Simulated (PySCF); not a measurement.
# N-Methylacetamide (C₃H₇NO): NMR shifts, electronic excitations and K edges in gas and solvents, part 2 of 2

PySCF 2.14.0. Atoms count from 0. The steps go on from the part before.

## 8. Ultraviolet spectrum: CAM-B3LYP/def2-SVPD

What the job is given:

```
{"job": {"kind": "uv", "xc": "CAM-B3LYP", "basis": "def2-SVPD", "dynamic": true, "nstates": 6, "ntriplets": 0}, "charge": 0, "multiplicity": 1}
C      1.882106    -0.138245    -0.207733
N      0.501879     0.244066    -0.325670
C     -0.477498    -0.311108     0.444590
C     -1.871527     0.203194     0.154616
O     -0.252311    -1.158941     1.285034
H      2.267043    -0.587930    -1.138256
H      2.523720     0.717756     0.058441
H      1.942111    -0.886410     0.593751
H      0.243506     0.946492    -1.004679
H     -2.204033    -0.130964    -0.840803
H     -2.556444    -0.197245     0.910386
H     -1.908266     1.303245     0.171664
```

With the program's defaults for keys left out, this is: TDDFT CAM-B3LYP/def2-SVPD, vertical, gas phase, core orbitals frozen in the response.

The program printed:

```text
coarse grid: 9752 points
cycle   1  E = -248.0496479476  dE =  6.979e-01  |g| = 8.288e-01  |ddm| = 4.871e+00
cycle   2  E = -247.7780249662  dE =  2.716e-01  |g| = 1.480e+00  |ddm| = 2.702e+00
cycle   3  E = -248.1932634652  dE = -4.152e-01  |g| = 9.538e-02  |ddm| = 1.849e+00
cycle   4  E = -248.1947562372  dE = -1.493e-03  |g| = 5.564e-02  |ddm| = 1.735e-01
cycle   5  E = -248.1953875416  dE = -6.313e-04  |g| = 9.635e-03  |ddm| = 6.233e-02
cycle   6  E = -248.1954099589  dE = -2.242e-05  |g| = 3.805e-03  |ddm| = 1.850e-02
cycle   7  E = -248.1954140656  dE = -4.107e-06  |g| = 8.685e-04  |ddm| = 8.717e-03
final grid: 93432 points
cycle   8  E = -248.2438694823  dE = -2.352e-05  |g| = 3.922e-03  |ddm| = 4.974e-02
cycle   9  E = -248.2438671476  dE =  2.335e-06  |g| = 5.440e-03  |ddm| = 1.035e-02
cycle  10  E = -248.2438729251  dE = -5.778e-06  |g| = 7.565e-04  |ddm| = 5.300e-03
cycle  11  E = -248.2438730399  dE = -1.147e-07  |g| = 1.297e-04  |ddm| = 9.655e-04
cycle  12  E = -248.2438730444  dE = -4.505e-09  |g| = 5.269e-05  |ddm| = 3.495e-04
cycle  13  E = -248.2438730450  dE = -5.884e-10  |g| = 1.092e-05  |ddm| = 6.627e-05
converged SCF energy = -248.2438730450

Static polarisability (au): isotropic 50.200, principal 39.245 51.391 59.964

Singlet excitations
state   eV       nm        f      main configurations
  1   5.8271    212.8   0.00077   H-1->L+1 0.91
  2   6.6377    186.8   0.00029   H->L 0.91
  3   7.0806    175.1   0.00920   H-1->L 0.86
  4   7.3357    169.0   0.21630   H->L+1 0.84
  5   7.7979    159.0   0.02380   H->L+2 0.67, H->L+3 0.28
  6   8.1055    153.0   0.00044   H->L+3 0.58, H->L+2 0.26
```

Wall time 37 s (1 thread of Intel Xeon Platinum 8375C at 2.90GHz, shared host); peak memory 0.72 GiB.

Frontier orbitals and where they lie:

| orbital | eV | atoms |
| --- | --- | --- |
| HOMO−3 | -12.33 | C0 32 %, H7 16 %, O4 11 % |
| HOMO−2 | -11.67 | O4 32 %, C2 18 %, C3 17 % |
| HOMO−1 | -8.86 | O4 69 %, C2 10 %, C3 9 % |
| HOMO | -8.79 | N1 45 %, O4 26 %, C0 9 % |
| LUMO | 1.07 | C3 18 %, H8 17 %, C0 17 % |
| LUMO+1 | 1.81 | C2 32 %, O4 26 %, C3 11 % |
| LUMO+2 | 1.84 | C0 24 %, C3 14 %, H6 12 % |

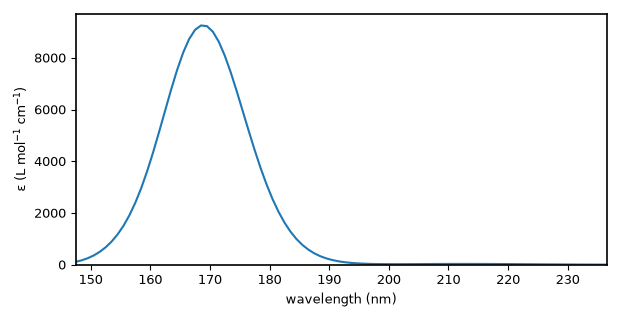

Absorption spectrum: each of the 6 states is a Gaussian band of 0.4 eV half-width at 1/e. Beyond the last state computed it falls off for lack of states.

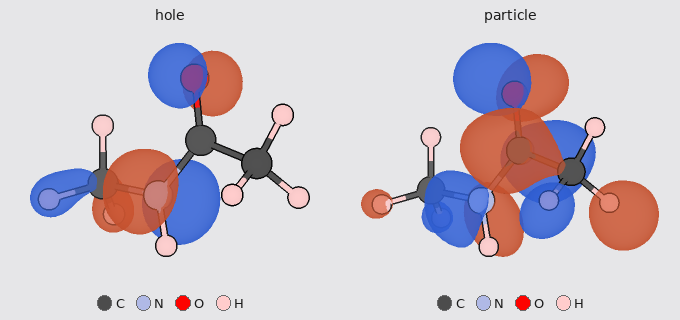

Leading natural transition orbitals of singlet state 4: the electron leaves the hole (left) for the particle orbital (right).

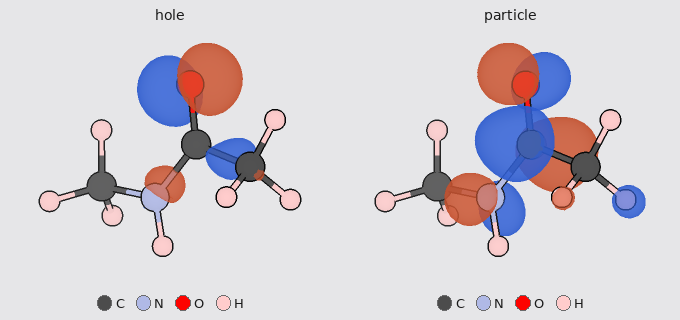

Leading natural transition orbitals of singlet state 1: the electron leaves the hole (left) for the particle orbital (right).

Ground-state properties from the same run:

| property | computed |
| --- | --- |
| dipole moment (D) | 3.93 |
| polarisability (Å³) | 7.44 |
| HOMO–LUMO gap (eV) | 9.87 |
| −ε(HOMO) (eV) | 8.79 |
| C6 with itself (au) | 1125 |

Orbitals, density, ELF and potential are computed afterwards from the orbital file.

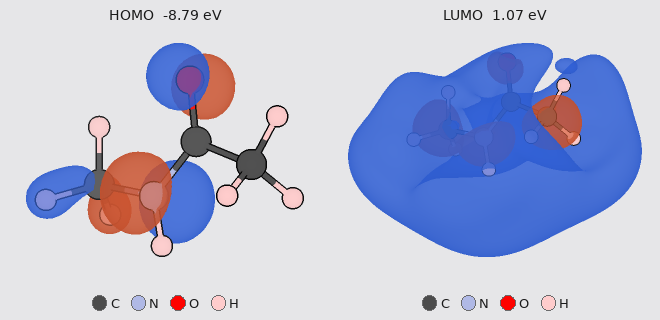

Frontier orbitals at CAM-B3LYP/def2-SVPD; each surface holds 70 % of the orbital's density, blue and red mark the sign.

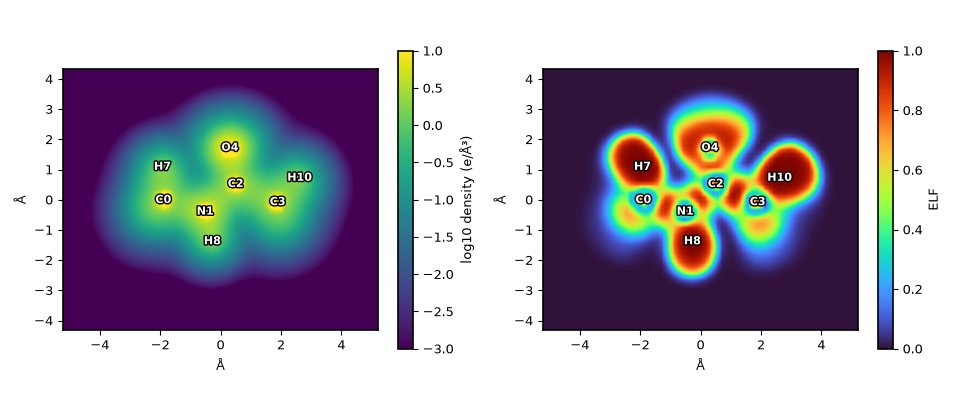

Density (left) and ELF (right) in a plane through or near 8 of the atoms.

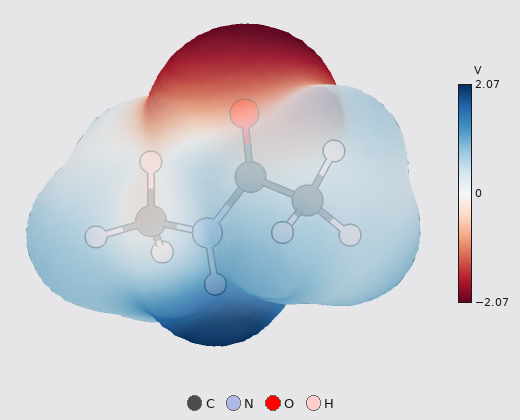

Electrostatic potential on the surface of density 0.002 e/bohr³; red is low, blue high. It runs from -2.07 V near O4 to 2.06 V near H8.

## 9. Excited states and response: CAM-B3LYP/def2-SVPD in chloroform

Settings changed since step 8:

```diff
@@ -1,2 +1,2 @@
-{"job": {"kind": "uv", "xc": "CAM-B3LYP", "basis": "def2-SVPD", "dynamic": true, "nstates": 6, "ntriplets": 0}, "charge": 0, "multiplicity": 1}
+{"job": {"kind": "uv", "xc": "CAM-B3LYP", "basis": "def2-SVPD", "solvent": "chloroform", "nstates": 6, "ntriplets": 0}, "charge": 0, "multiplicity": 1}
 C      1.882106    -0.138245    -0.207733
```

With the program's defaults for keys left out, this is: TDDFT CAM-B3LYP/def2-SVPD, vertical, IEF-PCM chloroform (non-equilibrium linear response), core orbitals frozen in the response.

The program printed:

```text
coarse grid: 9752 points
cycle   1  E = -248.0740879874  dE =  6.738e-01  |g| = 8.009e-01  |ddm| = 4.870e+00
cycle   2  E = -247.8874845422  dE =  1.866e-01  |g| = 1.307e+00  |ddm| = 2.380e+00
cycle   3  E = -248.2031275557  dE = -3.156e-01  |g| = 8.504e-02  |ddm| = 1.522e+00
cycle   4  E = -248.2043307863  dE = -1.203e-03  |g| = 4.766e-02  |ddm| = 1.495e-01
cycle   5  E = -248.2047910254  dE = -4.602e-04  |g| = 8.211e-03  |ddm| = 5.299e-02
cycle   6  E = -248.2048072791  dE = -1.625e-05  |g| = 3.101e-03  |ddm| = 1.556e-02
cycle   7  E = -248.2048100403  dE = -2.761e-06  |g| = 6.666e-04  |ddm| = 6.803e-03
final grid: 93432 points
cycle   8  E = -248.2532311816  dE = -2.389e-05  |g| = 3.665e-03  |ddm| = 4.982e-02
cycle   9  E = -248.2532298127  dE =  1.369e-06  |g| = 4.760e-03  |ddm| = 9.907e-03
cycle  10  E = -248.2532342620  dE = -4.449e-06  |g| = 6.731e-04  |ddm| = 4.764e-03
cycle  11  E = -248.2532343516  dE = -8.955e-08  |g| = 1.372e-04  |ddm| = 8.667e-04
cycle  12  E = -248.2532343566  dE = -5.012e-09  |g| = 4.735e-05  |ddm| = 3.451e-04
cycle  13  E = -248.2532343571  dE = -4.956e-10  |g| = 1.085e-05  |ddm| = 6.315e-05
converged SCF energy = -248.2532343571

Static polarisability (au): isotropic 60.580, principal 47.532 62.765 71.443

Singlet excitations
state   eV       nm        f      main configurations
  1   6.0141    206.2   0.00101   H-1->L+1 0.95
  2   6.8817    180.2   0.00260   H->L 0.92
  3   7.1691    172.9   0.23147   H->L+1 0.89
  4   7.3457    168.8   0.09292   H-1->L 0.83
  5   7.9643    155.7   0.02546   H->L+2 0.64, H->L+3 0.26
  6   8.2194    150.8   0.00056   H->L+3 0.62, H->L+2 0.28
```

Wall time 20 s (1 thread of Intel Xeon Platinum 8375C at 2.90GHz, shared host); peak memory 0.75 GiB.

Key values: HOMO -8.76 eV, LUMO 1.32 eV; lowest singlet 6.01 eV.

## 10. Excited states and response: CAM-B3LYP/def2-SVPD in methanol

Settings changed since step 9:

```diff
@@ -1,2 +1,2 @@
-{"job": {"kind": "uv", "xc": "CAM-B3LYP", "basis": "def2-SVPD", "solvent": "chloroform", "nstates": 6, "ntriplets": 0}, "charge": 0, "multiplicity": 1}
+{"job": {"kind": "uv", "xc": "CAM-B3LYP", "basis": "def2-SVPD", "solvent": "methanol", "nstates": 6, "ntriplets": 0}, "charge": 0, "multiplicity": 1}
 C      1.882106    -0.138245    -0.207733
```

Method: TDDFT CAM-B3LYP/def2-SVPD, vertical, IEF-PCM methanol (non-equilibrium linear response), core orbitals frozen in the response.

The program printed:

```text
coarse grid: 9752 points
cycle   1  E = -248.0819272030  dE =  6.660e-01  |g| = 7.934e-01  |ddm| = 4.871e+00
cycle   2  E = -247.9143924511  dE =  1.675e-01  |g| = 1.263e+00  |ddm| = 2.328e+00
cycle   3  E = -248.2069695727  dE = -2.926e-01  |g| = 8.222e-02  |ddm| = 1.467e+00
cycle   4  E = -248.2080914926  dE = -1.122e-03  |g| = 4.574e-02  |ddm| = 1.434e-01
cycle   5  E = -248.2085141266  dE = -4.226e-04  |g| = 7.792e-03  |ddm| = 5.050e-02
cycle   6  E = -248.2085285424  dE = -1.442e-05  |g| = 2.874e-03  |ddm| = 1.471e-02
cycle   7  E = -248.2085308944  dE = -2.352e-06  |g| = 5.978e-04  |ddm| = 6.259e-03
final grid: 93432 points
cycle   8  E = -248.2569376660  dE = -2.398e-05  |g| = 3.586e-03  |ddm| = 4.987e-02
cycle   9  E = -248.2569365452  dE =  1.121e-06  |g| = 4.564e-03  |ddm| = 9.787e-03
cycle  10  E = -248.2569406415  dE = -4.096e-06  |g| = 6.479e-04  |ddm| = 4.631e-03
cycle  11  E = -248.2569407246  dE = -8.305e-08  |g| = 1.410e-04  |ddm| = 8.385e-04
cycle  12  E = -248.2569407299  dE = -5.333e-09  |g| = 4.601e-05  |ddm| = 3.528e-04
cycle  13  E = -248.2569407304  dE = -4.838e-10  |g| = 1.135e-05  |ddm| = 6.372e-05
converged SCF energy = -248.2569407304

Static polarisability (au): isotropic 65.286, principal 51.924 67.441 76.493

Singlet excitations
state   eV       nm        f      main configurations
  1   6.0959    203.4   0.00096   H-1->L+1 0.95
  2   6.9500    178.4   0.00460   H->L 0.92
  3   7.1702    172.9   0.23439   H->L+1 0.91
  4   7.3915    167.7   0.08845   H-1->L 0.85
  5   8.0336    154.3   0.02164   H->L+2 0.62, H->L+3 0.22, H->L+4 0.12
  6   8.2483    150.3   0.00046   H->L+3 0.61, H->L+2 0.29
```

Run time: 20 s. Hardware: 1 thread of Intel Xeon Platinum 8375C at 2.90GHz, shared host; peak memory 0.8 GiB.

Key values: HOMO -8.75 eV, LUMO 1.35 eV; lowest singlet 6.10 eV.

## 11. K-edge absorption: BHandHLYP/aug-pcX-1+pcseg-1

Settings changed since step 10:

```diff
@@ -1,2 +1,2 @@
-{"job": {"kind": "uv", "xc": "CAM-B3LYP", "basis": "def2-SVPD", "solvent": "methanol", "nstates": 6, "ntriplets": 0}, "charge": 0, "multiplicity": 1}
+{"job": {"kind": "xas", "xc": "BHandHLYP", "basis": {"default": "aug-pcX-1", "H": "pcseg-1"}}, "charge": 0, "multiplicity": 1}
 C      1.882106    -0.138245    -0.207733
```

Method: core-valence-separated TDA BHandHLYP/aug-pcX-1 H:pcseg-1, K edges, non-relativistic, gas phase.

The program printed:

```text
coarse grid: 9752 points
cycle   1  E = -248.1806583717  dE =  7.196e-01  |g| = 8.004e-01  |ddm| = 3.858e+00
cycle   2  E = -248.0055406042  dE =  1.751e-01  |g| = 1.290e+00  |ddm| = 1.540e+00
cycle   3  E = -248.3100595739  dE = -3.045e-01  |g| = 8.230e-02  |ddm| = 1.019e+00
cycle   4  E = -248.3111788813  dE = -1.119e-03  |g| = 5.021e-02  |ddm| = 9.880e-02
cycle   5  E = -248.3116765987  dE = -4.977e-04  |g| = 7.743e-03  |ddm| = 4.168e-02
cycle   6  E = -248.3116919858  dE = -1.539e-05  |g| = 3.511e-03  |ddm| = 1.030e-02
cycle   7  E = -248.3116953983  dE = -3.412e-06  |g| = 8.803e-04  |ddm| = 4.831e-03
final grid: 93432 points
cycle   8  E = -248.3493821877  dE = -6.207e-05  |g| = 3.395e-03  |ddm| = 3.416e-02
cycle   9  E = -248.3493817429  dE =  4.448e-07  |g| = 3.666e-03  |ddm| = 5.648e-03
cycle  10  E = -248.3493842842  dE = -2.541e-06  |g| = 7.618e-04  |ddm| = 2.941e-03
cycle  11  E = -248.3493843785  dE = -9.428e-08  |g| = 2.425e-04  |ddm| = 6.509e-04
cycle  12  E = -248.3493843903  dE = -1.188e-08  |g| = 2.794e-05  |ddm| = 2.169e-04
cycle  13  E = -248.3493843906  dE = -2.237e-10  |g| = 1.834e-05  |ddm| = 5.554e-05
converged SCF energy = -248.3493843906

C K edge
   eV          f      from atoms
  284.919   0.08458   C2
  285.454   0.00977   C3
  285.700   0.01443   C3
  286.159   0.01289   C0
  286.548   0.02531   C3
  286.938   0.01762   C3
  286.961   0.02345   C0
  286.969   0.01545   C0
  287.039   0.00863   C3
  287.507   0.00128   C3
  287.655   0.02846   C0
  287.662   0.00376   C3
  287.828   0.00085   C0
  288.221   0.00970   C0
  288.342   0.01695   C3
  288.401   0.00546   C0

N K edge
   eV          f      from atoms
  400.101   0.02013   N1
  400.260   0.02379   N1
  401.950   0.00407   N1
  402.284   0.00527   N1
  402.410   0.00213   N1
  402.814   0.01070   N1
  403.236   0.00631   N1
  403.515   0.00167   N1

O K edge
   eV          f      from atoms
  529.549   0.04302   O4
  532.727   0.00030   O4
  533.388   0.00180   O4
  533.511   0.00263   O4
  533.834   0.00063   O4
  534.155   0.00039   O4
  534.553   0.00084   O4
  534.758   0.00095   O4
```

Wall time 22 s (1 thread of Intel Xeon Platinum 8375C at 2.90GHz, shared host); peak memory 0.81 GiB.

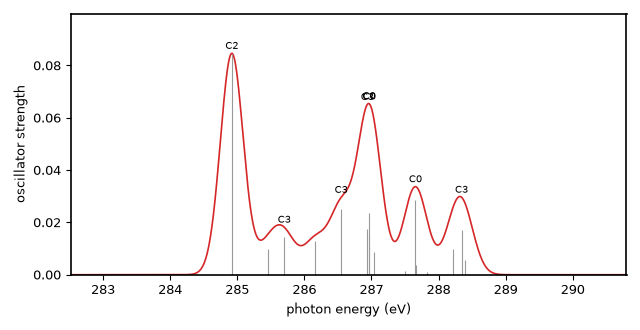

The C K edge. Lines are broadened to a width of 0.40 eV (Gaussian).

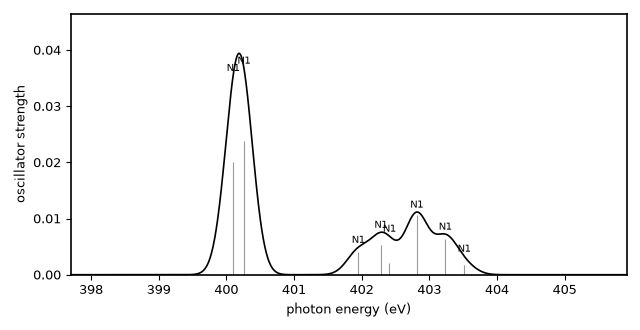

The N K edge. Lines are broadened to a width of 0.40 eV (Gaussian).

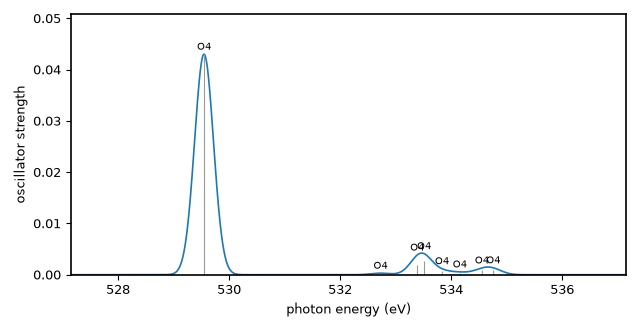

The O K edge. Lines are broadened to a width of 0.40 eV (Gaussian).

## 12. Comparing the runs: NMR shifts

Shifts (ppm) of some atoms, chosen among heavy atoms and hydrogens apart, means over like atoms, with basis size and wall time:

| run | C2 | C0 | C3 | H8 | H9 | N1 | O4 | functions | time |
| --- | --- | --- | --- | --- | --- | --- | --- | --- | --- |
| PBE0/pcSseg-1 in chloroform | 171.8 | 25.4 | 24.5 | 4.72 | 1.89 | 125.7 | 397.2 | 120 | 16 s |
| PBE0/pcSseg-1 in methanol | 173.3 | 25.6 | 25.0 | 5.03 | 1.94 | 128.6 | 386.0 | 120 | 14 s |
| PBE0/pcSseg-1 in water | 173.4 | 25.7 | 25.0 | 5.07 | 1.95 | 128.9 | 384.7 | 120 | 14 s |
| WP04/pcSseg-1 in chloroform | 173.6 | 28.2 | 25.9 | 4.86 | 1.89 | 124.8 | 383.8 | 120 | 14 s |
| wB97X-D/pcSseg-1 in chloroform | 174.1 | 25.8 | 25.4 | 4.67 | 1.91 | 122.7 | 393.2 | 120 | 17 s |
| measured | – | 26.1 | – | – | – | – | – | – | – |

Measured: solution, not stated per compound (mostly CDCl3 or CCl4); Pretsch, Buehlmann, Badertscher, Structure Determination of Organic Compounds, 4th ed. (2009).

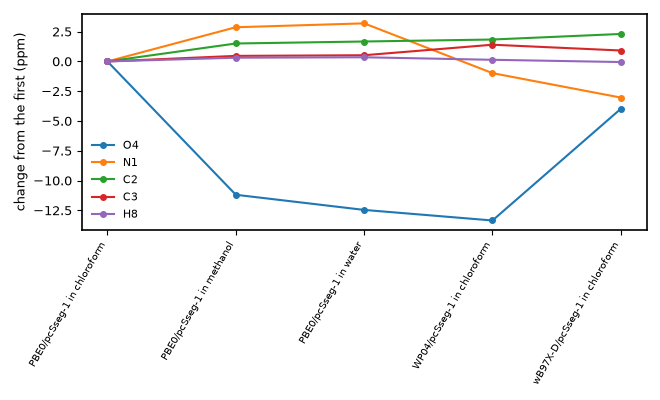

How five of the tabulated atoms move from run to run.

## 13. Side by side: electronic excitations

Excitations and ground-state properties, with basis size and wall time:

| run | lowest singlet (eV) | brightest (eV) | f | gap (eV) | α (Å³) | μ (D) | functions | time |
| --- | --- | --- | --- | --- | --- | --- | --- | --- |
| CAM-B3LYP/def2-SVPD | 5.83 | 7.34 | 0.216 | 9.87 | 7.44 | 3.93 | 159 | 37 s |
| CAM-B3LYP/def2-SVPD in chloroform | 6.01 | 7.17 | 0.231 | 10.07 | 8.98 | 4.93 | 159 | 20 s |
| CAM-B3LYP/def2-SVPD in methanol | 6.10 | 7.17 | 0.234 | 10.10 | 9.67 | 5.37 | 159 | 20 s |

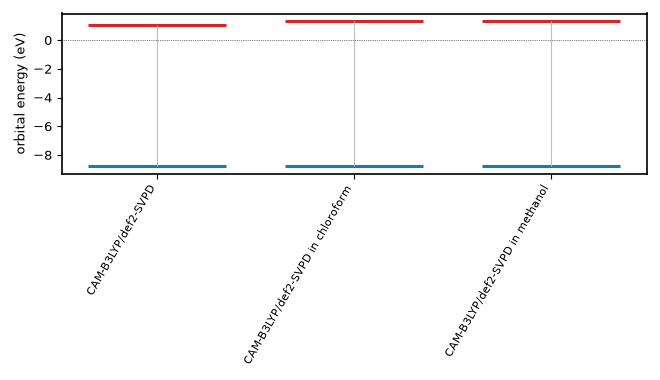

HOMO (blue) and LUMO (red) run by run.

The continuum's effect on the ground state:

| solvent | ε | polarisation energy (Eh) | μ (D) |
| --- | --- | --- | --- |
| chloroform | 4.71 | -0.0111 | 4.93 |
| methanol | 32.61 | -0.0166 | 5.37 |

## 14. Summary of results

The summary covers parts 1 to 2.

| quantity | value |
| --- | --- |
| point group | C1 |
| rotational constants (main isotopes) | 9.98, 3.90, 2.91 GHz |
| ¹³C shifts against TMS (PBE0/pcSseg-1, chloroform) | 171.8, 25.4, 24.5 ppm |
| ¹H shifts against TMS (PBE0/pcSseg-1, chloroform, means over atoms taken as alike) | 4.72, 2.90, 1.89 ppm |
| ¹⁵N shifts against NH3 (PBE0/pcSseg-1, chloroform) | 125.7 ppm |
| ¹⁷O shifts against H2O (PBE0/pcSseg-1, chloroform) | 397.2 ppm |
| measured, and computed on the same scale | C0 δ 26.1, 25.4; H5 δ 2.79, 2.90 ppm |
| lowest singlet (CAM-B3LYP/def2-SVPD) | 5.83 eV (213 nm), f = 0.001 |
| brightest single state of those computed | state 4, 7.34 eV, f = 0.216 |
| surface potential, least and greatest | -2.07 V and 2.06 V |
| C K edge | first line 284.92 eV, strongest 284.92 eV (f = 0.085) |
| N K edge | first line 400.10 eV, strongest 400.26 eV (f = 0.024) |
| O K edge | first line 529.55 eV, strongest 529.55 eV (f = 0.043) |
| range of the shift of O4 (PBE0/pcSseg-1 runs) | 384.7 to 397.2 ppm |
| range of the lowest singlet | 5.83 to 6.10 eV |

What this shows: Over 9 steps the energy fell by 0.137 eV; of the close pairs, C2–C3 changed most, 1.466 to 1.514 Å. The one measured ¹³C shift is missed by -0.7 ppm (computed less measured, unscaled). Vibration and temperature are missing from the calculation, and it holds one conformer, so part of the miss against the measured shifts is not the functional's. At the C edge the strongest single line lifts a 1s electron of C2 into several orbitals, led by LUMO+4 (weight 0.42), and it is the first line. At the N edge the strongest single line lifts a 1s electron of N1 into several orbitals, led by LUMO+4 (weight 0.49), 0.2 eV above the first line. At the O edge the strongest single line lifts a 1s electron of O4 into several orbitals, led by LUMO+4 (weight 0.48), and it is the first line. Absolute edge energies from this method are off by several eV; spacings are better. At one level, PBE0/pcSseg-1: In ppm, O4 moves most: its shift spreads over 12.5 ppm, from 384.7 (PBE0/pcSseg-1 in water) to 397.2 (PBE0/pcSseg-1 in chloroform). The lowest singlet runs from 5.83 eV (CAM-B3LYP/def2-SVPD) to 6.10 eV (CAM-B3LYP/def2-SVPD in methanol), while the orbital gap spans 9.87 to 10.10 eV. The lowest state need not be the same one in every run.
